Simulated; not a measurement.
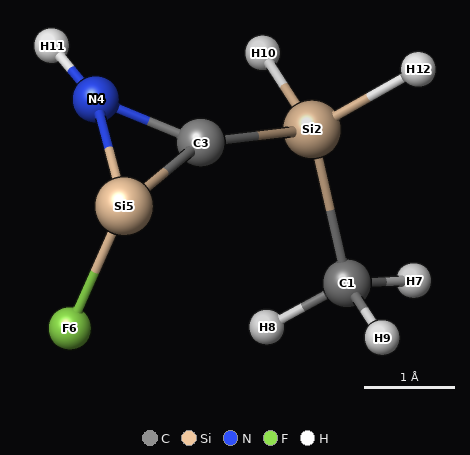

*The input geometry (ball-and-stick view, seen at a tilt; atoms are numbered from 1 in the order of the input).*

**Single-point calculation, with input and output: C₂H₆FNSi₂**

The run: single-point calculation of C₂H₆FNSi₂. Method and program: RHF/def2-SVP.

The geometry comes from this level: PBE0-D4/def2-TZVP. Figures and captions count atoms from 1; the log counts them from 0 in places.

Input file
```yaml
crystal:
  periodic: [false, false, false]
  atoms:
    - {symbol: C, position_ang: [0.202527, -0.423747, 1.820532]}
    - {symbol: Si, position_ang: [1.105558, -0.179429, 0.209480]}
    - {symbol: C, position_ang: [-0.102846, 0.553447, -1.017662]}
    - {symbol: N, position_ang: [-0.507728, 0.155882, -2.162309]}
    - {symbol: Si, position_ang: [-1.542166, 1.686519, -1.697601]}
    - {symbol: F, position_ang: [-2.781215, 0.916752, -0.946225]}
    - {symbol: H, position_ang: [0.875558, -0.825536, 2.580967]}
    - {symbol: H, position_ang: [-0.630305, -1.118689, 1.695553]}
    - {symbol: H, position_ang: [-0.197926, 0.526619, 2.178790]}
    - {symbol: H, position_ang: [1.657390, -1.461912, -0.317963]}
    - {symbol: H, position_ang: [-0.210693, -0.693871, -2.641726]}
    - {symbol: H, position_ang: [2.208749, 0.808764, 0.332165]}
basis:
  gaussian: {orbitals: def2-SVP}
hamiltonian: {xc: {name: HF}}
output: {forces: true}
```

Command:
```bash
dft run in.yaml --threads 4 --pin off --events-out ev --progress --plain --max-ram 10444MiB
```

The program's output
```
Functional definition: HF
  name "HF"
  cite "Fock, Z. Phys. 61, 126 (1930) doi:10.1007/BF01340294"
  parent pbe
  exchange = exact_x
  correlation = 0
1206 factors; integrals over basis functions are off by at most 1.2e-3 eV
mean field evaluation 1: about -22054.7564 eV, gradient 3.6e1 eV
mean field evaluation 2: about -22054.7595 eV, gradient 3.6e1 eV
mean field evaluation 4: about -22058.0981 eV, gradient 3.9e0 eV
mean field evaluation 8: about -22058.1599 eV, gradient 1.3e-1 eV
mean field -22058.15997052 eV, -810.6224273587 hartree, gradient 2.5e-5 eV, S^2 0.000000; 0 other end points of the search recorded, 0 dependent functions left out
the calculation of the forces begins
reference -22058.15997052 eV, -810.6224273587 hartree; 31, 31 occupied and 91, 91 virtual orbitals, 1206 factors
Total energy: -22058.15997052 eV, -810.6224273587 hartree
Atom 0 at     0.202527    -0.423747     1.820532 Å, force    -0.086679    -0.047572     0.206289 eV/Å
Atom 1 at     1.105558    -0.179429     0.209480 Å, force     0.574144    -0.109153     0.044666 eV/Å
Atom 2 at    -0.102846     0.553447    -1.017662 Å, force    -0.586959    -0.032038    -0.887881 eV/Å
Atom 3 at    -0.507728     0.155882    -2.162309 Å, force     0.343033    -0.226514     0.352505 eV/Å
Atom 4 at    -1.542166     1.686519    -1.697601 Å, force     0.172793     0.081327    -0.126309 eV/Å
Atom 5 at    -2.781215     0.916752    -0.946225 Å, force    -0.133672    -0.091779     0.088251 eV/Å
Atom 6 at     0.875558    -0.825536     2.580967 Å, force    -0.035137     0.002607     0.021896 eV/Å
Atom 7 at    -0.630305    -1.118689     1.695553 Å, force    -0.000348     0.000132     0.028923 eV/Å
Atom 8 at    -0.197926     0.526619     2.178790 Å, force     0.001657    -0.021037     0.024173 eV/Å
Atom 9 at     1.657390    -1.461912    -0.317963 Å, force    -0.047942     0.101175     0.029276 eV/Å
Atom 10 at    -0.210693    -0.693871    -2.641726 Å, force    -0.151387     0.435049     0.213783 eV/Å
Atom 11 at     2.208749     0.808764     0.332165 Å, force    -0.049503    -0.092198     0.004429 eV/Å
Dipole moment:     0.647185    -0.529328     0.152244 e Å
```

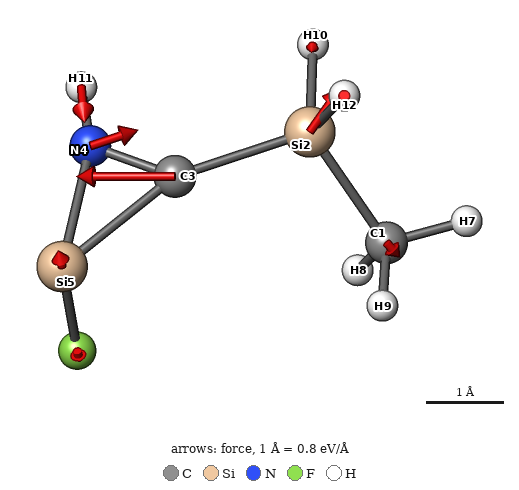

*Forces on the atoms as red arrows (ball-and-stick view, seen at a tilt; atoms are numbered from 1 in the order of the input); the smallest are left out.*

The largest act on C3 (1.06 eV/Å); Si2 (0.59 eV/Å); N4 (0.54 eV/Å); H11 (0.51 eV/Å). The geometry is not a stationary point of this energy.

Key numbers

| quantity | value |
| --- | --- |
| outcome | converged |
| total energy | −22058.1600 eV |
| SCF solution under orbital rotations | stable |
| largest force (length of the vector) | 1.065 eV/Å |
| dipole moment | 4.08 D |
| hardware | 4 threads of Arm Neoverse V2, 23 GiB of memory available, shared host |
| wall time | 0.9 s (CPU time 3.1 s) |
| peak memory | 0.24 GiB |
